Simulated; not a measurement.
# WSiH₂ (singlet): wB97M-V, B2PLYP, PBE-QIDH, RKS PBE0, RPA-PBE over vertical spin and charge gaps and displaced geometries, def2-SVP

Aim: run WSiH₂ (singlet) with these functionals over vertical spin and charge gaps and displaced geometries, and hold them against the top wave-function level at the same points.

The runs use an electronic-structure code, Gaussian basis; def2-SVP, all electrons in the functionals, frozen cores in the correlation of double hybrids and RPA.

Plan: wB97M-V, B2PLYP, PBE-QIDH, RKS PBE0, RPA-PBE, at charge 0, singlet; charge 0, triplet; charge 1, doublet; displaced geometry v1; displaced geometry v2 (not every functional at every point).

19 further runs of the same task are left out: 4 for a known fault of the program, 10 that didn't finish, 5 set aside as unsound or not needed. Runs told in other sessions of the task aren't counted.

## (1) The geometry

The geometry is a PBE0/def2-TZVP stationary point (not a proven minimum). No spin-orbit coupling is included. Elements past krypton take def2 core potentials.

4 atoms, charge 0, spin multiplicity 1.

Atoms are counted from 1 here; the program's logs count them from 0.

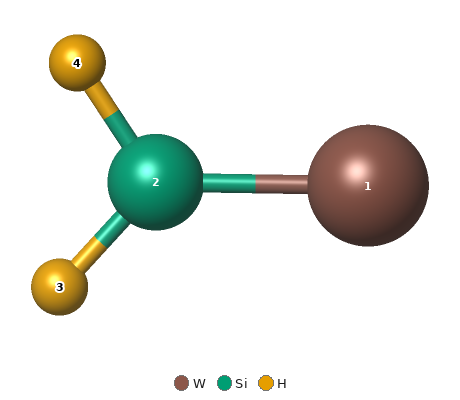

The structure; tungsten brown, silicon teal, hydrogen amber; atoms are numbered from 1 in the order of the file.

No dispersion term is added; wB97M-V holds VV10 nonlocal correlation.

The geometry shown and the zero of energy belong to the point charge 0, singlet. The yardstick, RCCSD(T), and other wave-function levels (R restricted, U unrestricted, valence and pair active spaces) come from earlier runs.

## (2) wB97M-V, charge 0, singlet

in.yaml reads:

```yaml
crystal:
  periodic: [false, false, false]
  atoms:
    - {symbol: W, position_ang: [0.000000, -0.000119, 0.323103]}
    - {symbol: Si, position_ang: [0.000000, 0.004683, -1.911682]}
    - {symbol: H, position_ang: [0.000000, 1.130796, -2.905601]}
    - {symbol: H, position_ang: [0.000000, -1.239526, -2.758111]}
basis:
  gaussian: {orbitals: def2-SVP}
magnetization: {spin_polarized: true, initial_magnetization: 0}
hamiltonian: {xc: {name: wB97M-V}}
output: {forces: true, orbitals: {seedname: orbitals}}
```

The run is started by

```
$ dft run in.yaml --threads 1 --pin off --events-out ev --progress --plain --max-ram 2393MiB
```

Output, cut to the lines that bear on the results:

```text
Functional definition: wB97M-V
  name "wB97M-V"
  cite "Mardirossian & Head-Gordon, J. Chem. Phys. 144, 214110 (2016) doi:10.1063/1.4952647"
  cite "Becke, J. Chem. Phys. 107, 8554 (1997) doi:10.1063/1.475007"
  cite "Vydrov & Van Voorhis, J. Chem. Phys. 133, 244103 (2010) doi:10.1063/1.3521275"
  # Of w^i u^j: cxij and so on, Table III.
[...]
  gx(w, u) = 1 - cx + cx01*u + cx10*w
  gss(w, u) = css00 + css04*u^4 + css10*w + css20*w^2 + css43*w^4*u^3
  gos(w, u) = cos00 + cos10*w + (cos20 + cos21*u)*w^2 + (cos60 + cos61*u)*w^6
[...]
      + integral(e_c_pw_mod_opposite_spin*gos(b97_w_opposite, b97_u_opposite)) + vv10(b, c)
587 factors; integrals over basis functions are off by at most 1.2e-3 eV
187 factors; integrals over basis functions are off by at most 5.8e-4 eV
[...]
mean field -9724.12622167 eV, -357.3550473971 hartree, gradient 4.9e-8 eV, S^2 1.580371; 14 other end points of the search recorded, 0 dependent functions left out
[...]
reference -9724.12626185 eV, -357.3550488736 hartree; 15, 15 occupied and 45, 45 virtual orbitals, 587 factors
WARN: the results are in doubt because the forces break the atoms' symmetry
Total energy: -9724.12626185 eV, -357.3550488736 hartree
Atom 0 at     0.000000    -0.000119     0.323103 Å, force    -0.018012     0.050418     0.944894 eV/Å
Atom 1 at     0.000000     0.004683    -1.911682 Å, force     0.061576    -0.114328    -1.191709 eV/Å
Atom 2 at     0.000000     1.130796    -2.905601 Å, force    -0.022904     0.038851     0.153766 eV/Å
Atom 3 at     0.000000    -1.239526    -2.758111 Å, force    -0.020660     0.025059     0.093048 eV/Å
Dipole moment:     0.004961     0.006315     0.507664 e Å
In doubt: the forces break the atoms' symmetry
```

Run time: 4.1 min. Hardware: 1 thread of Arm Neoverse V1, shared host; peak memory 0.33 GiB.

From the report: ⟨S²⟩ of the determinant 1.580 (pure singlet: 0.00). The determinant of wB97M-V (⟨S²⟩ 1.58) is far from a pure spin state, so its energy mixes those of several spin states; that is harmless only where they are near-degenerate. Mind the lines of doubt at the end of the log.

## (3) wB97M-V, charge 0, triplet

Changes to in.yaml since step 2:

```diff
@@ -9,3 +9,3 @@
   gaussian: {orbitals: def2-SVP}
-magnetization: {spin_polarized: true, initial_magnetization: 0}
+magnetization: {spin_polarized: true, initial_magnetization: 2}
 hamiltonian: {xc: {name: wB97M-V}}
```

Same command.

Output, cut to the lines that bear on the results:

```text
Functional definition: wB97M-V
  name "wB97M-V"
  cite "Mardirossian & Head-Gordon, J. Chem. Phys. 144, 214110 (2016) doi:10.1063/1.4952647"
  cite "Becke, J. Chem. Phys. 107, 8554 (1997) doi:10.1063/1.475007"
  cite "Vydrov & Van Voorhis, J. Chem. Phys. 133, 244103 (2010) doi:10.1063/1.3521275"
  # Of w^i u^j: cxij and so on, Table III.
[...]
  gx(w, u) = 1 - cx + cx01*u + cx10*w
  gss(w, u) = css00 + css04*u^4 + css10*w + css20*w^2 + css43*w^4*u^3
  gos(w, u) = cos00 + cos10*w + (cos20 + cos21*u)*w^2 + (cos60 + cos61*u)*w^6
[...]
      + integral(e_c_pw_mod_opposite_spin*gos(b97_w_opposite, b97_u_opposite)) + vv10(b, c)
587 factors; integrals over basis functions are off by at most 1.2e-3 eV
187 factors; integrals over basis functions are off by at most 5.8e-4 eV
[...]
mean field -9724.56198300 eV, -357.3710613303 hartree, gradient 1.8e-8 eV, S^2 2.723634; 12 other end points of the search recorded, 0 dependent functions left out
[...]
reference -9724.56202272 eV, -357.3710627902 hartree; 16, 14 occupied and 44, 46 virtual orbitals, 587 factors
Total energy: -9724.56202272 eV, -357.3710627902 hartree
Atom 0 at     0.000000    -0.000119     0.323103 Å, force    -0.000000     0.051469     1.442388 eV/Å
Atom 1 at     0.000000     0.004683    -1.911682 Å, force    -0.000000    -0.122889    -1.790602 eV/Å
Atom 2 at     0.000000     1.130796    -2.905601 Å, force     0.000000     0.039333     0.206278 eV/Å
Atom 3 at     0.000000    -1.239526    -2.758111 Å, force     0.000000     0.032087     0.141936 eV/Å
Dipole moment:    -0.000000     0.005659     0.518539 e Å
```

Run time: 3.5 min. Hardware: 1 thread of Arm Neoverse V1, shared host; peak memory 0.32 GiB.

From the report: ⟨S²⟩ of the determinant 2.724 (pure triplet: 2.00). The determinant of wB97M-V (⟨S²⟩ 2.72) is far from a pure spin state, so its energy mixes those of several spin states; that is harmless only where they are near-degenerate.

From charge 0, singlet: -42.0 kJ/mol.

## (4) wB97M-V, charge 1, doublet

Changes to in.yaml since step 3:

```diff
@@ -9,3 +9,4 @@
   gaussian: {orbitals: def2-SVP}
-magnetization: {spin_polarized: true, initial_magnetization: 2}
+total_charge: 1
+magnetization: {spin_polarized: true, initial_magnetization: 1}
 hamiltonian: {xc: {name: wB97M-V}}
```

Same command.

Output, cut to the lines that bear on the results:

```text
Functional definition: wB97M-V
  name "wB97M-V"
  cite "Mardirossian & Head-Gordon, J. Chem. Phys. 144, 214110 (2016) doi:10.1063/1.4952647"
  cite "Becke, J. Chem. Phys. 107, 8554 (1997) doi:10.1063/1.475007"
  cite "Vydrov & Van Voorhis, J. Chem. Phys. 133, 244103 (2010) doi:10.1063/1.3521275"
  # Of w^i u^j: cxij and so on, Table III.
[...]
  gx(w, u) = 1 - cx + cx01*u + cx10*w
  gss(w, u) = css00 + css04*u^4 + css10*w + css20*w^2 + css43*w^4*u^3
  gos(w, u) = cos00 + cos10*w + (cos20 + cos21*u)*w^2 + (cos60 + cos61*u)*w^6
[...]
      + integral(e_c_pw_mod_opposite_spin*gos(b97_w_opposite, b97_u_opposite)) + vv10(b, c)
587 factors; integrals over basis functions are off by at most 1.2e-3 eV
187 factors; integrals over basis functions are off by at most 5.8e-4 eV
[...]
mean field -9717.08346792 eV, -357.0962309705 hartree, gradient 5.3e-6 eV, S^2 1.859778; 8 other end points of the search recorded, 0 dependent functions left out
[...]
reference -9717.08351394 eV, -357.0962326614 hartree; 15, 14 occupied and 45, 46 virtual orbitals, 587 factors
Total energy: -9717.08351394 eV, -357.0962326614 hartree
Atom 0 at     0.000000    -0.000119     0.323103 Å, force    -0.000000     0.041483     1.751530 eV/Å
Atom 1 at     0.000000     0.004683    -1.911682 Å, force    -0.000000    -0.129340    -2.558922 eV/Å
Atom 2 at     0.000000     1.130796    -2.905601 Å, force     0.000000    -0.010723     0.435763 eV/Å
Atom 3 at     0.000000    -1.239526    -2.758111 Å, force     0.000000     0.098580     0.371629 eV/Å
Dipole moment:    -0.000000     0.003281     0.039614 e Å
```

Run time: 4 min. Hardware: 1 thread of Arm Neoverse V1, shared host; peak memory 0.32 GiB.

From the report: ⟨S²⟩ of the determinant 1.860 (pure doublet: 0.75). The determinant of wB97M-V (⟨S²⟩ 1.86) is far from a pure spin state, so its energy mixes those of several spin states; that is harmless only where they are near-degenerate.

From charge 0, singlet: +679.5 kJ/mol.

## (5) wB97M-V, displaced geometry v1

in.yaml reads:

```yaml
crystal:
  periodic: [false, false, false]
  atoms:
    - {symbol: W, position_ang: [0.000149, 0.001889, 0.324933]}
    - {symbol: Si, position_ang: [-0.000684, -0.009452, -1.921005]}
    - {symbol: H, position_ang: [0.047280, 1.175972, -2.957537]}
    - {symbol: H, position_ang: [-0.055497, -1.257165, -2.780245]}
basis:
  gaussian: {orbitals: def2-SVP}
magnetization: {spin_polarized: true, initial_magnetization: 0}
hamiltonian: {xc: {name: wB97M-V}}
output: {forces: true, orbitals: {seedname: orbitals}}
```

The command is unchanged.

Output, cut to the lines that bear on the results:

```text
Functional definition: wB97M-V
  name "wB97M-V"
  cite "Mardirossian & Head-Gordon, J. Chem. Phys. 144, 214110 (2016) doi:10.1063/1.4952647"
  cite "Becke, J. Chem. Phys. 107, 8554 (1997) doi:10.1063/1.475007"
  cite "Vydrov & Van Voorhis, J. Chem. Phys. 133, 244103 (2010) doi:10.1063/1.3521275"
  # Of w^i u^j: cxij and so on, Table III.
[...]
  gx(w, u) = 1 - cx + cx01*u + cx10*w
  gss(w, u) = css00 + css04*u^4 + css10*w + css20*w^2 + css43*w^4*u^3
  gos(w, u) = cos00 + cos10*w + (cos20 + cos21*u)*w^2 + (cos60 + cos61*u)*w^6
[...]
      + integral(e_c_pw_mod_opposite_spin*gos(b97_w_opposite, b97_u_opposite)) + vv10(b, c)
588 factors; integrals over basis functions are off by at most 1.2e-3 eV
187 factors; integrals over basis functions are off by at most 5.8e-4 eV
[...]
mean field -9724.08838754 eV, -357.3536570184 hartree, gradient 1.6e-7 eV, S^2 1.586396; 20 other end points of the search recorded, 0 dependent functions left out
[...]
reference -9724.08842797 eV, -357.3536585042 hartree; 15, 15 occupied and 45, 45 virtual orbitals, 588 factors
Total energy: -9724.08842797 eV, -357.3536585042 hartree
Atom 0 at     0.000149     0.001889     0.324933 Å, force    -0.014879     0.055816     0.675665 eV/Å
Atom 1 at    -0.000684    -0.009452    -1.921005 Å, force     0.077910     0.516972    -1.698232 eV/Å
Atom 2 at     0.047280     1.175972    -2.957537 Å, force    -0.052157    -0.777133     0.831646 eV/Å
Atom 3 at    -0.055497    -1.257165    -2.780245 Å, force    -0.010874     0.204345     0.190920 eV/Å
Dipole moment:     0.004836    -0.005968     0.526799 e Å
```

It took 5.8 min on 1 thread of Arm Neoverse V1, shared host; peak memory 0.33 GiB.

From the report: ⟨S²⟩ of the determinant 1.586 (pure singlet: 0.00). The determinant of wB97M-V (⟨S²⟩ 1.59) is far from a pure spin state, so its energy mixes those of several spin states; that is harmless only where they are near-degenerate.

From charge 0, singlet: +3.7 kJ/mol.

## (6) wB97M-V, displaced geometry v2

in.yaml reads:

```yaml
crystal:
  periodic: [false, false, false]
  atoms:
    - {symbol: W, position_ang: [0.022084, -0.000732, 0.321463]}
    - {symbol: Si, position_ang: [-0.142790, 0.012444, -1.901728]}
    - {symbol: H, position_ang: [-0.066170, 1.106133, -2.903828]}
    - {symbol: H, position_ang: [0.016939, -1.319458, -2.738124]}
basis:
  gaussian: {orbitals: def2-SVP}
magnetization: {spin_polarized: true, initial_magnetization: 0}
hamiltonian: {xc: {name: wB97M-V}}
output: {orbitals: {seedname: orbitals}}
```

Launched as before.

Output, cut to the lines that bear on the results:

```text
Functional definition: wB97M-V
  name "wB97M-V"
  cite "Mardirossian & Head-Gordon, J. Chem. Phys. 144, 214110 (2016) doi:10.1063/1.4952647"
  cite "Becke, J. Chem. Phys. 107, 8554 (1997) doi:10.1063/1.475007"
  cite "Vydrov & Van Voorhis, J. Chem. Phys. 133, 244103 (2010) doi:10.1063/1.3521275"
  # Of w^i u^j: cxij and so on, Table III.
[...]
  gx(w, u) = 1 - cx + cx01*u + cx10*w
  gss(w, u) = css00 + css04*u^4 + css10*w + css20*w^2 + css43*w^4*u^3
  gos(w, u) = cos00 + cos10*w + (cos20 + cos21*u)*w^2 + (cos60 + cos61*u)*w^6
[...]
      + integral(e_c_pw_mod_opposite_spin*gos(b97_w_opposite, b97_u_opposite)) + vv10(b, c)
588 factors; integrals over basis functions are off by at most 1.1e-3 eV
187 factors; integrals over basis functions are off by at most 5.7e-4 eV
[...]
mean field -9724.05517180 eV, -357.3524363621 hartree, gradient 7.5e-6 eV, S^2 1.577977; 10 other end points of the search recorded, 0 dependent functions left out
reference -9724.05521219 eV, -357.3524378468 hartree; 15, 15 occupied and 45, 45 virtual orbitals, 588 factors
Total energy: -9724.05521219 eV, -357.3524378468 hartree
```

It took 3 min on 1 thread of Arm Neoverse V1, shared host; peak memory 0.32 GiB.

From the report: ⟨S²⟩ of the determinant 1.578 (pure singlet: 0.00). The determinant of wB97M-V (⟨S²⟩ 1.58) is far from a pure spin state, so its energy mixes those of several spin states; that is harmless only where they are near-degenerate.

From charge 0, singlet: +6.9 kJ/mol.

## (7) B2PLYP, charge 0, singlet

in.yaml reads:

```yaml
crystal:
  periodic: [false, false, false]
  atoms:
    - {symbol: W, position_ang: [0.000000, -0.000119, 0.323103]}
    - {symbol: Si, position_ang: [0.000000, 0.004683, -1.911682]}
    - {symbol: H, position_ang: [0.000000, 1.130796, -2.905601]}
    - {symbol: H, position_ang: [0.000000, -1.239526, -2.758111]}
basis:
  gaussian: {orbitals: def2-SVP}
magnetization: {spin_polarized: true, initial_magnetization: 0}
hamiltonian: {xc: {name: B2PLYP}}
correlation: {electrons: outside_noble_gas}
```

Same command.

Output, cut to the lines that bear on the results:

```text
Functional definition: B2PLYP
  name "B2PLYP"
  cite "Grimme, J. Chem. Phys. 124, 034108 (2006) doi:10.1063/1.2148954"
  cite "Becke, Phys. Rev. A 38, 3098 (1988) doi:10.1103/PhysRevA.38.3098"
  cite "Lee, Yang & Parr, Phys. Rev. B 37, 785 (1988) doi:10.1103/PhysRevB.37.785"
[...]
587 factors; integrals over basis functions are off by at most 1.2e-3 eV
[...]
mean field -9716.24483575 eV, -357.0654118067 hartree, gradient 1.3e-8 eV, S^2 1.917676; 12 other end points of the search recorded, 0 dependent functions left out
9 core orbitals not correlated: weight in the atoms' cores, before any rotation towards them, 0.999 or more for the frozen orbitals, at most 0.000 for the correlated occupied ones
reference -9716.24496785 eV, -357.0654166610 hartree; 6, 6 occupied and 45, 45 virtual orbitals, 587 factors
second order -8.00532113 eV of doubles, -0.00000000 eV of singles
Total energy: -9718.40640455 eV, -357.1448479948 hartree
```

It took 73 s on 1 thread of Arm Neoverse V1, shared host.

From the report: ⟨S²⟩ of the determinant 1.918 (pure singlet: 0.00). The determinant of B2PLYP (⟨S²⟩ 1.92) is far from a pure spin state, so its energy mixes those of several spin states; that is harmless only where they are near-degenerate.

## (8) B2PLYP, charge 0, triplet

Changes to in.yaml since step 7:

```diff
@@ -9,3 +9,3 @@
   gaussian: {orbitals: def2-SVP}
-magnetization: {spin_polarized: true, initial_magnetization: 0}
+magnetization: {spin_polarized: true, initial_magnetization: 2}
 hamiltonian: {xc: {name: B2PLYP}}
```

Launched as before.

Output, cut to the lines that bear on the results:

```text
Functional definition: B2PLYP
  name "B2PLYP"
  cite "Grimme, J. Chem. Phys. 124, 034108 (2006) doi:10.1063/1.2148954"
  cite "Becke, Phys. Rev. A 38, 3098 (1988) doi:10.1103/PhysRevA.38.3098"
  cite "Lee, Yang & Parr, Phys. Rev. B 37, 785 (1988) doi:10.1103/PhysRevB.37.785"
[...]
587 factors; integrals over basis functions are off by at most 1.2e-3 eV
[...]
mean field -9716.75161798 eV, -357.0840357098 hartree, gradient 2.0e-6 eV, S^2 3.096480; 17 other end points of the search recorded, 0 dependent functions left out
9 core orbitals not correlated: weight in the atoms' cores, before any rotation towards them, 0.999 or more for the frozen orbitals, at most 0.000 for the correlated occupied ones
reference -9716.75175071 eV, -357.0840405878 hartree; 7, 5 occupied and 44, 46 virtual orbitals, 587 factors
second order -7.26251685 eV of doubles, -0.00000000 eV of singles
Total energy: -9718.71263026 eV, -357.1561015822 hartree
```

Wall time 68 s (1 thread of Arm Neoverse V1, shared host).

From the report: ⟨S²⟩ of the determinant 3.096 (pure triplet: 2.00). The determinant of B2PLYP (⟨S²⟩ 3.10) is far from a pure spin state, so its energy mixes those of several spin states; that is harmless only where they are near-degenerate.

From charge 0, singlet: -29.5 kJ/mol.

## (9) B2PLYP, charge 1, doublet

Changes to in.yaml since step 8:

```diff
@@ -9,3 +9,4 @@
   gaussian: {orbitals: def2-SVP}
-magnetization: {spin_polarized: true, initial_magnetization: 2}
+total_charge: 1
+magnetization: {spin_polarized: true, initial_magnetization: 1}
 hamiltonian: {xc: {name: B2PLYP}}
```

Same command.

Output, cut to the lines that bear on the results:

```text
Functional definition: B2PLYP
  name "B2PLYP"
  cite "Grimme, J. Chem. Phys. 124, 034108 (2006) doi:10.1063/1.2148954"
  cite "Becke, Phys. Rev. A 38, 3098 (1988) doi:10.1103/PhysRevA.38.3098"
  cite "Lee, Yang & Parr, Phys. Rev. B 37, 785 (1988) doi:10.1103/PhysRevB.37.785"
[...]
587 factors; integrals over basis functions are off by at most 1.2e-3 eV
[...]
mean field -9709.54516108 eV, -356.8192033038 hartree, gradient 1.7e-6 eV, S^2 2.131103; 11 other end points of the search recorded, 0 dependent functions left out
9 core orbitals not correlated: weight in the atoms' cores, before any rotation towards them, 0.999 or more for the frozen orbitals, at most 0.000 for the correlated occupied ones
reference -9709.54529488 eV, -356.8192082205 hartree; 6, 5 occupied and 45, 46 virtual orbitals, 587 factors
second order -6.63411501 eV of doubles, -0.00000000 eV of singles
Total energy: -9711.33650593 eV, -356.8850340125 hartree
```

Run time: 78 s. Hardware: 1 thread of Arm Neoverse V1, shared host.

From the report: ⟨S²⟩ of the determinant 2.131 (pure doublet: 0.75). The determinant of B2PLYP (⟨S²⟩ 2.13) is far from a pure spin state, so its energy mixes those of several spin states; that is harmless only where they are near-degenerate.

From charge 0, singlet: +682.1 kJ/mol.

## (10) B2PLYP, displaced geometry v1

in.yaml reads:

```yaml
crystal:
  periodic: [false, false, false]
  atoms:
    - {symbol: W, position_ang: [0.000149, 0.001889, 0.324933]}
    - {symbol: Si, position_ang: [-0.000684, -0.009452, -1.921005]}
    - {symbol: H, position_ang: [0.047280, 1.175972, -2.957537]}
    - {symbol: H, position_ang: [-0.055497, -1.257165, -2.780245]}
basis:
  gaussian: {orbitals: def2-SVP}
magnetization: {spin_polarized: true, initial_magnetization: 0}
hamiltonian: {xc: {name: B2PLYP}}
correlation: {electrons: outside_noble_gas}
```

Launched as before.

Output, cut to the lines that bear on the results:

```text
Functional definition: B2PLYP
  name "B2PLYP"
  cite "Grimme, J. Chem. Phys. 124, 034108 (2006) doi:10.1063/1.2148954"
  cite "Becke, Phys. Rev. A 38, 3098 (1988) doi:10.1103/PhysRevA.38.3098"
  cite "Lee, Yang & Parr, Phys. Rev. B 37, 785 (1988) doi:10.1103/PhysRevB.37.785"
[...]
588 factors; integrals over basis functions are off by at most 1.2e-3 eV
[...]
mean field -9716.21144790 eV, -357.0641848256 hartree, gradient 3.0e-6 eV, S^2 1.944288; 10 other end points of the search recorded, 0 dependent functions left out
9 core orbitals not correlated: weight in the atoms' cores, before any rotation towards them, 0.999 or more for the frozen orbitals, at most 0.000 for the correlated occupied ones
reference -9716.21158057 eV, -357.0641897014 hartree; 6, 6 occupied and 45, 45 virtual orbitals, 588 factors
second order -7.96346044 eV of doubles, -0.00000000 eV of singles
Total energy: -9718.36171489 eV, -357.1432056802 hartree
```

Wall time 53 s (1 thread of Arm Neoverse V1, shared host).

From the report: ⟨S²⟩ of the determinant 1.944 (pure singlet: 0.00). The determinant of B2PLYP (⟨S²⟩ 1.94) is far from a pure spin state, so its energy mixes those of several spin states; that is harmless only where they are near-degenerate.

From charge 0, singlet: +4.3 kJ/mol.

## (11) B2PLYP, displaced geometry v2

in.yaml reads:

```yaml
crystal:
  periodic: [false, false, false]
  atoms:
    - {symbol: W, position_ang: [0.022084, -0.000732, 0.321463]}
    - {symbol: Si, position_ang: [-0.142790, 0.012444, -1.901728]}
    - {symbol: H, position_ang: [-0.066170, 1.106133, -2.903828]}
    - {symbol: H, position_ang: [0.016939, -1.319458, -2.738124]}
basis:
  gaussian: {orbitals: def2-SVP}
magnetization: {spin_polarized: true, initial_magnetization: 0}
hamiltonian: {xc: {name: B2PLYP}}
correlation: {electrons: outside_noble_gas}
```

Launched as before.

Output, cut to the lines that bear on the results:

```text
Functional definition: B2PLYP
  name "B2PLYP"
  cite "Grimme, J. Chem. Phys. 124, 034108 (2006) doi:10.1063/1.2148954"
  cite "Becke, Phys. Rev. A 38, 3098 (1988) doi:10.1103/PhysRevA.38.3098"
  cite "Lee, Yang & Parr, Phys. Rev. B 37, 785 (1988) doi:10.1103/PhysRevB.37.785"
[...]
588 factors; integrals over basis functions are off by at most 1.1e-3 eV
[...]
mean field -9716.16115541 eV, -357.0623366106 hartree, gradient 1.0e-7 eV, S^2 1.923714; 20 other end points of the search recorded, 0 dependent functions left out
9 core orbitals not correlated: weight in the atoms' cores, before any rotation towards them, 0.999 or more for the frozen orbitals, at most 0.000 for the correlated occupied ones
reference -9716.16128814 eV, -357.0623414885 hartree; 6, 6 occupied and 45, 45 virtual orbitals, 588 factors
second order -8.00391242 eV of doubles, -0.00000000 eV of singles
Total energy: -9718.32234449 eV, -357.1417588447 hartree
```

Run time: 94 s. Hardware: 1 thread of Arm Neoverse V1, shared host.

From the report: ⟨S²⟩ of the determinant 1.924 (pure singlet: 0.00). The determinant of B2PLYP (⟨S²⟩ 1.92) is far from a pure spin state, so its energy mixes those of several spin states; that is harmless only where they are near-degenerate.

From charge 0, singlet: +8.1 kJ/mol.

(Continued in part 2 of 2.)
